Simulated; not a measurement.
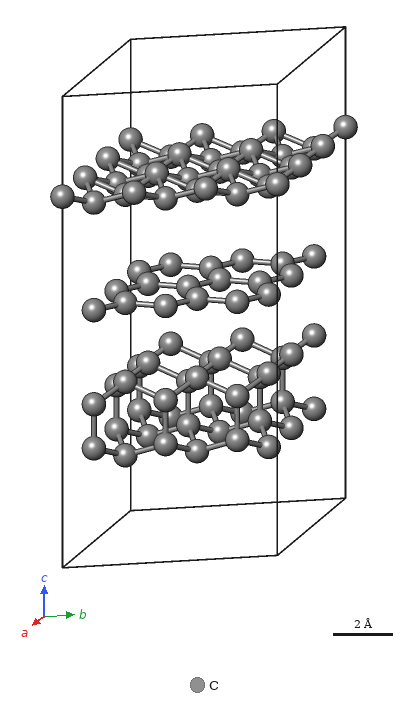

Figure 1. The starting structure (ball-and-stick view of the 3 × 3 repeat of the cell, with the vacuum cut short, seen slightly off an axis). An atom can appear more than once, as a periodic image.

**Run report: C, geometry relaxation (part 1 of 5)**

The run: geometry relaxation of C (slab, 9 atoms in the cell). Method and program: DFT PBEsol, scalar-relativistic, plane waves, PAW, spin-polarised.

The structure derives from an entry of the Crystallography Open Database. The input holds or restrains some coordinates. Forces given for the steps count only the free coordinates. It belongs to a series of runs on one base structure; here: C put at a hollow C-C site.

**What the program printed**
```
Engine: dft, x86_64-unknown-linux-gnu
Pseudopotentials: kind: paw
Pseudopotential: C, paw, valence charge 4, recommended cutoff 420 eV (normal), C.paw
Functional definition: PBEsol
  exchange = pbesol_x
  correlation = pbesol_c
Crystal: 9 atoms, lattice volume = 139.319 Å³
Basis set: ecut = 420 eV, 2697 PW (Γ), exchange–correlation on 36×36×360 points (8 copies of the dense FFT grid, shifted against one another)
Bands: 28, of which v1, the nominal top of the filled ones, is band 18 counted from 1 (17 counted from 0)
Symmetry: 6 space group operations
k-points: 19 of 144 (time reversal used)
Non-local potential: C, projectors of the file, l = 0: 2, l = 1: 2, l = 2: 1
PAW form: soft (Blöchl's): semilocal exchange-correlation on the pseudo side does not see the compensation charge
PAW frozen core: C, regenerated for the run's functional, and the local potential with it (the file was generated under x = pbe(κ = 0.804, μ = 0.2195149727645171), c = pbe(β = 0.06672455060314922))
PAW one-centre angular grid: C, 110 points (default); XC on 64 Gauss nodes
Initial density: superposition of atomic densities (neutral atoms: chi_scale 0, normalization atom)
Starting moments: Σ|m| = 2 μB on 1 of 9 sites
Initial wavefunctions: pseudopotential atomic-orbital guess
Functional: x = pbesol(κ = 0.804, μ = 0.12345679012345678), c = pbesol(β = 0.046)
```

Time and hardware: the PBEsol relaxation behind this (9 atoms in its input) took 12 min of wall time on 2 threads of AMD EPYC (Zen 3), with a peak memory of 0.46 GiB. Launch command: `dft run input.yaml --threads 2 --pin off --max-ram 5120MiB --backend cpu --events-out ev --progress --plain --runs-dir out`. The host was shared, and the program was a development build.
